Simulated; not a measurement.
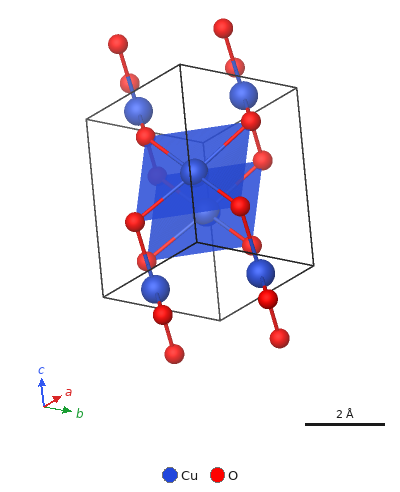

Fig. 1: The structure (polyhedral view of the cell 2 times as large as that of the calculation, set on its symmetry axes, seen at an oblique angle; polyhedra are completed across the faces of the cell).

# Run report: CuO, field-gradient calculation

The run: field-gradient calculation of CuO (Cc, 4 atoms in the cell). Method and program: DFT, PBE, plane waves, PAW, spin-polarised.

The structure derives from an entry of the Crystallography Open Database. Some settings of this run were made unusual or wrong on purpose.

**Log**
```
band count auto-derived: 55 (N_el = 50.0; filled up to band 25; 32 by the electrons, moments and atoms)
Engine: dft, x86_64-unknown-linux-gnu
Pseudopotentials: kind: paw
Pseudopotential: Cu, paw, valence charge 19, recommended cutoff 420 eV (normal), Cu.paw
Pseudopotential: O, paw, valence charge 6, recommended cutoff 420 eV (normal), O.paw
Functional definition: PBE
  parameter kappa = 0.804
  parameter beta = 0.06672455060314922
  exchange = pbe_x(kappa = kappa, mu = beta*pi^2/3)
  correlation = pbe_c(beta = beta)
Crystal: 4 atoms, lattice volume = 40.750 Å³
Basis set: ecut = 420 eV, 793 PW (Γ), exchange–correlation on 40×40×72 points (8 copies of the dense FFT grid, shifted against one another)
Bands: 55, of which v1, the nominal top of the filled ones, is band 25 counted from 1 (24 counted from 0)
Symmetry: 2 space group operations
Space group: Cc (ITA 9), of the structure as read, at distance tolerance 3.4e-5 Å
Magnetic group: BNS 9.37 (UNI 44), of the structure as read, at distance tolerance 3.4e-5 Å
k-points: 693 of 2601 (time reversal used)
Non-local potential: Cu, projectors of the file, l = 0: 3, l = 1: 2, l = 2: 3, l = 3: 1
Non-local potential: O, projectors of the file, l = 0: 2, l = 1: 2, l = 2: 1
PAW form: soft (Blöchl's): semilocal exchange-correlation on the pseudo side does not see the compensation charge
PAW one-centre angular grid: Cu, 590 points (default); XC on 64 Gauss nodes
PAW one-centre angular grid: O, 110 points (default); XC on 64 Gauss nodes
Initial density: superposition of atomic densities (chi_scale 0.1, normalization cell, long waves kept (reshape's long-wave potential 0.00 eV rms))
Starting moments: Σ|m| = 2 μB on 2 of 4 sites
Initial wavefunctions: pseudopotential atomic-orbital guess
Functional: x = pbe(κ = 0.804, μ = 0.2195149727645171), c = pbe(β = 0.06672455060314922)
SCF iter   1: F=—  HF=-14393.147269 eV  |F-HF|=—  |Δ(HF+E_count)|=         —  Δρ=1.27e-1 (↑1.27e-1 ↓4.55e-2)  dr2=2.11e0  dr2_m=2.58e0  M=0.450 μB ∫|m|=0.451 μB  β_m=0.30  ethr=3.10e-3  ⟨swp⟩=6.6  Hψ=314404  notcnv=0
preconditioner: auto → Kerker (q_TF=auto, 2.823 Å⁻¹)  [metal: Δε(μ)=0.077 eV  Ē_g=29.924 eV  σ=2.000 eV  W_gap=0.01  n_scr=20 (ndim 8)  ℏωp=33.9 eV  f_vac=0.000  D(μ)=1.55/eV (n_scr^D=12)]
spin=Collinear: Kerker preconditioning applied to the charge; magnetization (m = ρ↑ − ρ↓) channel mixes plain (no charge-response kernel on spin).
SCF iter   2: F=—  HF=-14393.404362 eV  |F-HF|=—  |Δ(HF+E_count)|=   2.57e-1  Δρ=8.01e-2 (↑8.01e-2 ↓5.41e-2)  dr2=2.96e-1  dr2_m=1.62e0  M=0.324 μB ∫|m|=0.324 μB  β_m=0.30  ethr=3.10e-3  ⟨swp⟩=1.6  Hψ=100730  notcnv=0
SCF iter   3: F=—  HF=-14393.606608 eV  |F-HF|=—  |Δ(HF+E_count)|=   2.02e-1  Δρ=6.50e-2 (↑6.50e-2 ↓3.72e-2)  dr2=2.99e-1  dr2_m=9.48e-1  M=0.256 μB ∫|m|=0.256 μB  β_m=0.30  ethr=5.92e-4  ⟨swp⟩=1.0  Hψ=76230  notcnv=0
SCF iter   4: F=—  HF=-14393.544542 eV  |F-HF|=—  |Δ(HF+E_count)|=   6.21e-2  Δρ=4.25e-2 (↑3.60e-2 ↓4.25e-2)  dr2=1.64e-2  dr2_m=5.64e-1  M=0.194 μB ∫|m|=0.195 μB  β_m=0.30  ethr=5.92e-4  ⟨swp⟩=2.0  Hψ=87183  notcnv=0
SCF iter   5: F=—  HF=-14393.648999 eV  |F-HF|=—  |Δ(HF+E_count)|=   1.04e-1  Δρ=3.46e-2 (↑2.60e-2 ↓3.46e-2)  dr2=1.57e-2  dr2_m=3.41e-1  M=0.147 μB ∫|m|=0.148 μB  β_m=0.30  ethr=3.29e-5  ⟨swp⟩=2.0  Hψ=114557  notcnv=0
SCF iter   6: F=—  HF=-14393.689124 eV  |F-HF|=—  |Δ(HF+E_count)|=   4.01e-2  Δρ=2.55e-2 (↑2.12e-2 ↓2.55e-2)  dr2=4.37e-3  dr2_m=2.03e-1  M=0.112 μB ∫|m|=0.114 μB  β_m=0.30  ethr=3.14e-5  ⟨swp⟩=2.0  Hψ=101522  notcnv=0
SCF iter   7: F=—  HF=-14393.699654 eV  |F-HF|=—  |Δ(HF+E_count)|=   1.05e-2  Δρ=1.84e-2 (↑1.84e-2 ↓1.75e-2)  dr2=2.60e-4  dr2_m=1.21e-1  M=0.087 μB ∫|m|=0.089 μB  β_m=0.30  ethr=8.75e-6  ⟨swp⟩=1.0  Hψ=76311  notcnv=0
SCF iter   8: F=—  HF=-14393.706254 eV  |F-HF|=—  |Δ(HF+E_count)|=   6.60e-3  Δρ=1.43e-2 (↑1.43e-2 ↓1.34e-2)  dr2=2.25e-4  dr2_m=7.18e-2  M=0.067 μB ∫|m|=0.069 μB  β_m=0.30  ethr=5.20e-7  ⟨swp⟩=2.4  Hψ=95208  notcnv=0
Mixer restart at iter 8: flushing history
spin-set hold released at iteration 8 (site moments contracting): the magnetisation degrees of freedom join the quasi-Newton model from the next iteration; the mixer history was flushed
SCF iter   9: F=—  HF=-14393.710215 eV  |F-HF|=—  |Δ(HF+E_count)|=   3.96e-3  Δρ=1.10e-2 (↑1.10e-2 ↓1.04e-2)  dr2=8.81e-5  dr2_m=4.28e-2  M=0.052 μB ∫|m|=0.054 μB  β_m=0.64  ethr=4.51e-7  ⟨swp⟩=1.5  Hψ=83374  notcnv=0
SCF iter  10: F=—  HF=-14393.716072 eV  |F-HF|=—  |Δ(HF+E_count)|=   5.86e-3  Δρ=7.34e-4 (↑7.34e-4 ↓3.18e-4)  dr2=2.79e-4  dr2_m=2.41e-5  M=0.001 μB ∫|m|=0.003 μB  β_m=0.54  ethr=1.76e-7  ⟨swp⟩=2.0  Hψ=127656  notcnv=0
SCF iter  11: F=—  HF=-14393.716062 eV  |F-HF|=—  |Δ(HF+E_count)|=   9.91e-6  Δρ=5.26e-4 (↑5.26e-4 ↓5.23e-4)  dr2=2.60e-4  dr2_m=1.09e-6  M=-0.000 μB ∫|m|=0.001 μB  β_m=0.41  ethr=1.76e-7  ⟨swp⟩=2.0  Hψ=112823  notcnv=0
SCF iter  12: F=—  HF=-14393.716019 eV  |F-HF|=—  |Δ(HF+E_count)|=   4.28e-5  Δρ=2.11e-4 (↑2.11e-4 ↓2.08e-4)  dr2=3.89e-5  dr2_m=6.42e-7  M=-0.000 μB ∫|m|=0.001 μB  β_m=0.71  ethr=1.76e-7  ⟨swp⟩=2.2  Hψ=91197  notcnv=0
SCF iter  13: F=—  HF=-14393.716014 eV  |F-HF|=—  |Δ(HF+E_count)|=   5.49e-6  Δρ=5.46e-5 (↑5.41e-5 ↓5.46e-5)  dr2=2.87e-6  dr2_m=3.07e-8  M=-0.000 μB ∫|m|=0.000 μB  β_m=0.67  ethr=7.79e-8  ⟨swp⟩=1.7  Hψ=86609  notcnv=0
SCF iter  14: F=—  HF=-14393.716013 eV  |F-HF|=—  |Δ(HF+E_count)|=   5.42e-7  Δρ=5.43e-6 (↑5.43e-6 ↓4.16e-6)  dr2=1.86e-8  dr2_m=3.96e-9  M=-0.000 μB ∫|m|=0.000 μB  β_m=0.78  ethr=2.00e-10  ⟨swp⟩=3.0  Hψ=223954  notcnv=0
SCF iter  15: F=—  HF=-14393.716013 eV  |F-HF|=—  |Δ(HF+E_count)|=   2.02e-8  Δρ=4.35e-6 (↑3.41e-6 ↓4.35e-6)  dr2=1.63e-8  dr2_m=9.29e-10  M=0.000 μB ∫|m|=0.000 μB  β_m=0.89  ethr=3.73e-11  ⟨swp⟩=3.0  Hψ=144121  notcnv=0
SCF iter  16: F=-14393.716013 eV  HF=-14393.716013 eV  |F-HF|=9.46e-11  |Δ(HF+E_count)|=  9.50e-10  Δρ=1.02e-6 (↑1.02e-6 ↓8.03e-7)  dr2=1.31e-9  dr2_m=1.91e-11  M=0.000 μB ∫|m|=0.000 μB  ethr=3.27e-11  ⟨swp⟩=2.8  Hψ=127086  notcnv=0
SCF 1 converged in 16 iterations: F = -14393.716013 eV  dr2 = 1.31e-9
  greatest PAW one-centre occupation: 1.000 electrons in one spin orbital (limit 2), on the Cu atom at site 1 (counted from 0), in its partial waves of l = 0
```

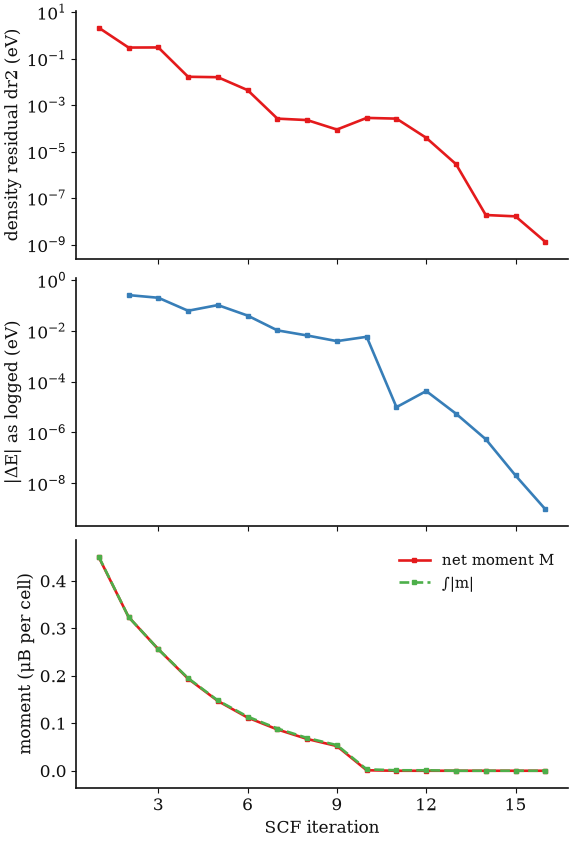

Fig. 2: Convergence of the self-consistent field: density residual dr2, size of the energy change and magnetic moment against the SCF iteration. The residual comes down, with one marked jump up, by a factor of about 3, at step 10. The net moment goes from 0.5 to 0.0 μB per cell, and ∫|m| falls to zero.

```
WARN: the starting moments were not kept: the SCF closed with an absolute magnetisation of 4.2e-6 μB, where they sum to 2 μB in size (2 sites). That is at most 0.1 of that sum. Measured as dr2_m measures the in/out step, that magnetisation stands 4.7e-12 eV from none, at or under the dr2_threshold of 1.0e-7 eV: it is no larger than a step whose dr2_m would equal this threshold. The system may hold no moment; this SCF shows only that its start led to no more than that. To try another start: raise the starting moments (crystal.atoms[].spin, magnetization.per_species, magnetization.initial_magnetization, or on a non-collinear deck that types none of these the spinor_matrix: blocks that start its atoms; where the total moment is fixed, keep their sum and leave initial_magnetization as it is; typed ones take the place of any that the run laid by itself, positive ones on a crystal's lanthanoids without a Hubbard term where scf.initial_density.shell_occupations: [] is typed) or, if the notice of its spin-set hold's release reads "site moments contracting" or "site moments show no strong build", lengthen the hold (scf.mixing.spin_hold: { on: { confirm: 4 } }). Each may lead to a state that holds a moment. A second SCF, from the converged charge density, with the starting moments and any scf.initial_density.shell_occupations laid on it anew, would have followed, and was not run: the deck does not ask for one (magnetization.retry_lost_moments is false, the default). To let it run, set magnetization.retry_lost_moments: true and run the deck again, where that key's refused combinations let it; where memory then withholds it, that run's warning says so.
SCF converged after 16 iterations
Magnetization: 0.0000 μB (25.0000 up, 25.0000 down)
Absolute magnetization: 0.0000 μB (∫|ρ↑−ρ↓|, with the PAW one-centre terms)
Spin contamination: 0.0000 ħ² per cell (⟨S²⟩ above its minimum at these occupations)
Per-site moments (μB) at R_I (Å): [(1.51300237906242e-7, 0.7781640178874606), (1.513002379576712e-7, 0.7781640178874606), (9.540653408403377e-7, 0.7781640178874606), (9.540653409640723e-7, 0.7781640178874606)]
Free energy (F): -14393.716013 eV
Harris-Foulkes:  -14393.716013 eV  (|F-HF|=9.46e-11)
Internal energy: -14372.256845 eV  (E = F + TS)
E sigma→0 (E₀):  -14382.986429 eV
Entropy (-TS):   -21.459168 eV (-5364.792 meV/atom)
Fermi energy:    13.895936 eV
--- Per-component energies (eV) ---
  E_band       = -882.539679
  E_kinetic    = 943.664074
  E_local      = -9628.658869  (includes V_loc(G=0)·N_el)
  E_nonlocal   = 861.280309
  E_hartree    = 4145.291448
  E_xc         = -324.511525
  E_vxc        = -416.650737  (∫ρ·V_xc dr)
  E_paw        = -3619.851909  (= ΣΔE_a)
  E_vpaw       = -932.762151  (= ΣTr[D̂ρ^β])
  E_aug_tail   = 0.005423  (compensation charges beyond the density's cutoff)
  E_ewald      = -6749.475796
  E_smearing   = -21.459168  (= −TS)
  E_closure    = -0.000000  (closes the sum)
  Σ components = -14393.716013   (vs F -14393.716013, Δ=0.00e0)
--- Forces (eV/Å), atoms counted from 1 ---
  atom   1  Cu    -0.64362309     0.31778150     0.55220128
  atom   2  Cu    -0.64362309    -0.31778150     0.55220128
  atom   3  O      0.64362309    -0.27536353    -0.55220186
  atom   4  O      0.64362309     0.27536353    -0.55220186
  max |Σ_I F_I| component: 1.17e-6 eV/Å
--- Stress (GPa, compression-positive) ---
       40.500481      -0.000000      -4.494746
       -0.000000      34.861585       0.000000
       -4.494746       0.000000      46.030140
  P = ⅓ Tr σ = 40.4641 GPa (404.641 kbar)
--- PAW observables at the nuclei: V_zz in 10²¹ V/m², potentials from the cell's mean, atoms counted from 1 ---
  atom   1  Cu V_zz =    +6.216072   η = 0.1746   by run symmetry: allowed   C_q = -33.0669 MHz
            electrostatic potential = -3756.361109 V   contact ρ = 147562.524788 e/Å³   contact ρ_s (e/Å³): all electrons -0.000010, valence -0.000008
  atom   2  Cu V_zz =    +6.216072   η = 0.1746   by run symmetry: allowed   C_q = -33.0669 MHz
            electrostatic potential = -3756.361109 V   contact ρ = 147562.524788 e/Å³   contact ρ_s (e/Å³): all electrons -0.000010, valence -0.000008
  atom   3  O  V_zz =    +0.908491   η = 0.8716   by run symmetry: allowed   C_q = -0.5619 MHz
            electrostatic potential = -626.103192 V   contact ρ = 2160.633828 e/Å³   contact ρ_s (e/Å³): all electrons +0.000007, valence +0.000008
  atom   4  O  V_zz =    +0.908491   η = 0.8716   by run symmetry: allowed   C_q = -0.5619 MHz
            electrostatic potential = -626.103192 V   contact ρ = 2160.633828 e/Å³   contact ρ_s (e/Å³): all electrons +0.000007, valence +0.000008
--- Band table (eV; the first three rows and the last of 1386) ---
  k-point 0 ↑: bands = ["-101.6301", "-101.6295", "-58.9799", "-58.9798", "-58.9726", "-58.9726", "-58.9647", "-58.9569", "-7.5641", "-6.2006", "3.9681", "6.3041", "6.6338", "7.9225", "8.0641", "8.1813", "8.4307", "8.6879", "8.8549", "8.8813", "9.3238", "9.4322", "9.7424", "9.8864", "12.1121", "12.8080", "13.4808", "18.0843", "20.0870", "25.2882", "27.5787", "28.3313", "28.6527", "28.8543", "29.9266", "30.5519", "32.4066", "33.1919", "33.4529", "34.6240", "35.4261", "36.7832", "39.6363", "40.0321", "40.2474", "40.7883", "44.6551", "44.7678", "45.3999", "46.9666", "48.5977", "50.2193", "50.6237", "51.9153", "51.9854"]
  k-point 1 ↑: bands = ["-101.6300", "-101.6295", "-58.9799", "-58.9798", "-58.9726", "-58.9726", "-58.9645", "-58.9572", "-7.5299", "-6.2512", "4.0855", "6.3314", "6.6453", "7.8534", "8.0116", "8.1277", "8.4366", "8.6426", "8.8093", "8.8225", "9.4049", "9.4896", "9.7446", "9.8229", "12.1052", "12.7614", "13.6920", "17.8553", "20.3976", "25.3011", "27.4112", "27.7568", "28.8076", "28.9656", "30.2286", "30.5078", "32.2402", "33.3739", "33.5249", "34.5488", "35.8744", "36.6973", "39.5086", "39.5231", "40.1425", "41.4493", "43.8641", "45.3493", "45.3878", "46.5674", "48.9324", "49.9989", "50.4644", "51.9869", "52.7350"]
  k-point 2 ↑: bands = ["-101.6300", "-101.6296", "-58.9798", "-58.9797", "-58.9726", "-58.9726", "-58.9639", "-58.9579", "-7.4295", "-6.3925", "4.4243", "6.4108", "6.6697", "7.6007", "7.8789", "7.9743", "8.4562", "8.5296", "8.7427", "8.7681", "9.3419", "9.4640", "9.8421", "9.9838", "12.0731", "12.6300", "14.2137", "17.3670", "21.1199", "25.3056", "26.8573", "27.0574", "28.8650", "29.1417", "30.4163", "30.7156", "31.9451", "33.8097", "33.9351", "34.4253", "36.4280", "36.8128", "38.9643", "39.0375", "40.0109", "42.2463", "43.0857", "44.5244", "46.0699", "46.5982", "49.0852", "49.3406", "51.1446", "51.8151", "52.5466"]
  k-point 692 ↓: bands = ["-101.6286", "-101.6285", "-58.9892", "-58.9888", "-58.9837", "-58.9833", "-58.9601", "-58.9593", "-6.1141", "-6.0526", "5.4243", "5.7276", "6.3154", "6.3880", "6.8728", "7.0442", "8.3809", "8.5113", "8.9545", "8.9647", "9.5746", "9.6751", "10.0205", "10.1878", "11.0856", "11.5355", "16.8519", "17.4583", "20.6996", "21.1308", "24.7102", "24.9849", "27.3774", "27.5329", "28.6059", "28.6988", "31.0831", "32.1752", "35.9083", "36.8367", "40.7363", "40.9412", "43.8027", "44.3394", "44.7227", "45.3855", "47.8846", "48.4396", "49.4065", "49.9126", "51.1853", "51.4281", "52.9420", "53.4868", "53.9174"]
--- Löwdin populations: 4 sites ---
  site symbol       q [e]    m [muB]
     0     Cu     17.8277    -0.0000
     1     Cu     17.8277    -0.0000
     2      O      6.8927     0.0000
     3      O      6.8927     0.0000
  spilling = 0.011186 (of n_electrons = 50.000000)
```

**File populations.tsv**
```
# site	symbol	l	j	q_up	q_dn
# orbitals = lowdin
# n_electrons = 50.000000
# spilling = 0.011186
0	Cu	0_3S	-	0.998670	0.998670
0	Cu	0_4S	-	0.357646	0.357646
0	Cu	1_3P	-	2.999129	2.999129
0	Cu	2_3D	-	4.558390	4.558390
1	Cu	0_3S	-	0.998670	0.998670
1	Cu	0_4S	-	0.357646	0.357646
1	Cu	1_3P	-	2.999129	2.999129
1	Cu	2_3D	-	4.558390	4.558390
2	O	0_2S	-	0.937812	0.937812
2	O	1_2P	-	2.508532	2.508531
3	O	0_2S	-	0.937812	0.937812
3	O	1_2P	-	2.508532	2.508531
```

The run was set up as follows.

**The input**
```yaml
crystal:
  lattice:
    - [2.34635, -1.71415, 0.0]
    - [2.34635, 1.71415, 0.0]
    - [-0.851916964, 0.0, 5.065866805]
  atoms:
    - { symbol: Cu, position: [0.0033, 0.4967, 0.0], spin: 1.0 }
    - { symbol: Cu, position: [0.4967, 0.0033, 0.5], spin: 1.0 }
    - { symbol: O, position: [0.5719, 0.4073, 0.2602] }
    - { symbol: O, position: [0.4073, 0.5719, 0.7602] }
magnetization:
  spin_polarized: true
kpoints:
  mp_grid: { grid: [17, 17, 9] }
scf:
  occupations: { method: fermi_dirac, width: 2.0 }
  max_iter: 50
hamiltonian:
  xc: pbe
  pseudopotentials: { kind: paw, frozen_core: stored }
output:
  forces: true
  stress: true
  populations: true
  efg: { quadrupole_moments_barn: { Cu: -0.22, O: -0.02558 } }
```

Launched with:
```bash
dft run input.yaml --threads 1 --pin off --max-ram 3072MiB --backend cpu --events-out ev --progress --plain --runs-dir out
```

**Outcome**

| quantity | value |
| --- | --- |
| outcome | converged |
| space group (tolerance 0.01 Å) | Cc (9) |
| electrons treated | 50 |
| free energy | −14393.7160 eV |
| Fermi energy | 13.896 eV |
| net moment of the cell | 0.00 μB |
| integrated absolute moment | 0.00 μB |
| pressure | 40.46 GPa |
| field gradient V_zz (10²¹ V/m²) | Cu 6.22, Cu 6.22, O 0.91, O 0.91 |
| largest force (length of the vector), held atoms and coordinates included | 0.906 eV/Å |
| hardware | 1 thread of Intel Xeon @ 2.50GHz (Skylake/Cascade Lake), 189 GiB of memory available, shared host |
| wall time | 15 min |
| peak memory | 2.4 GiB |

The input was spoiled on purpose: a smearing of electronvolts (`scf.occupations`). So wide a smearing fills empty bands and washes out gaps and moments. The program still converged, but the numbers can't be taken as results for the intended system. The program warns: some starting moments were not kept.
